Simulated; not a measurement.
# Vibrational spectrum of crystalline AgCl

AgCl, cubic, space group Fm3̄m (No. 225), a = 5.597 Å. The phonons were computed with PBE from force constants that density-functional perturbation theory gave on 4 × 4 × 4 wavevectors. The density of states is smoothed a little.

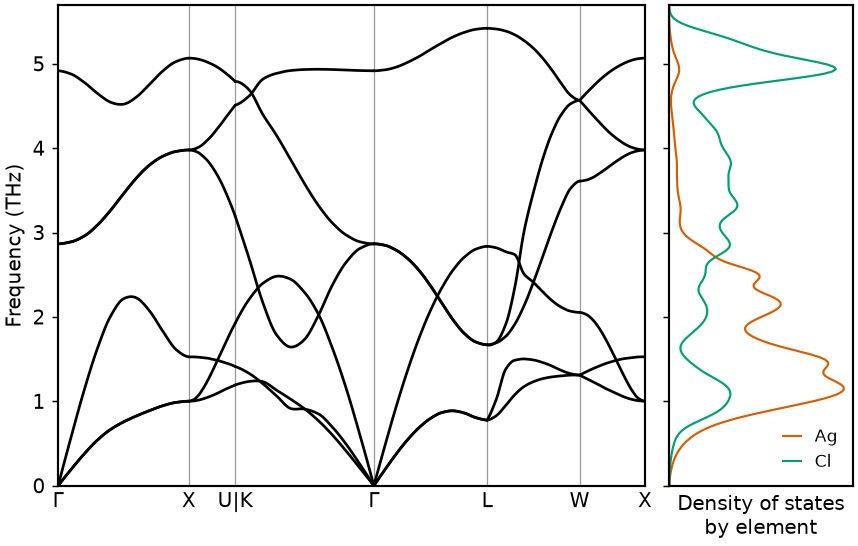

With two atoms in the primitive cell there are six branches, three of them acoustic. The highest frequency on these lines is 5.42 THz, at L. In the lowest 30 % of the frequency range Ag has 77 % of the density of states, in the highest quarter Cl has 94 %. At 300 K the thermal energy kT corresponds to 6.25 THz; the harmonic heat capacity then reaches 98 % of the classical 3R per mole of atoms. The LO–TO splitting is included. It puts the highest mode at Γ, approached from X, at 4.92 THz; without it all modes there would lie at 2.87 THz or below.

| point | frequencies (THz) |
| --- | --- |
| Γ | 0.00 (3×), 2.87 (2×), 4.92 |
| X | 1.00 (2×), 1.53, 3.98 (2×), 5.07 |
| U, K | 1.19, 1.41, 1.92, 3.20, 4.51, 4.79 |
| L | 0.78 (2×), 1.67 (2×), 2.84, 5.42 |
| W | 1.31 (2×), 2.05, 3.61, 4.57 (2×) |

The run (DFPT phonons, PBE, AgCl, 2 atoms, k-mesh 8×8×8, cutoff 420 eV, q-mesh 4×4×4) took 74 s on 4 threads of Arm Neoverse V2, shared host.
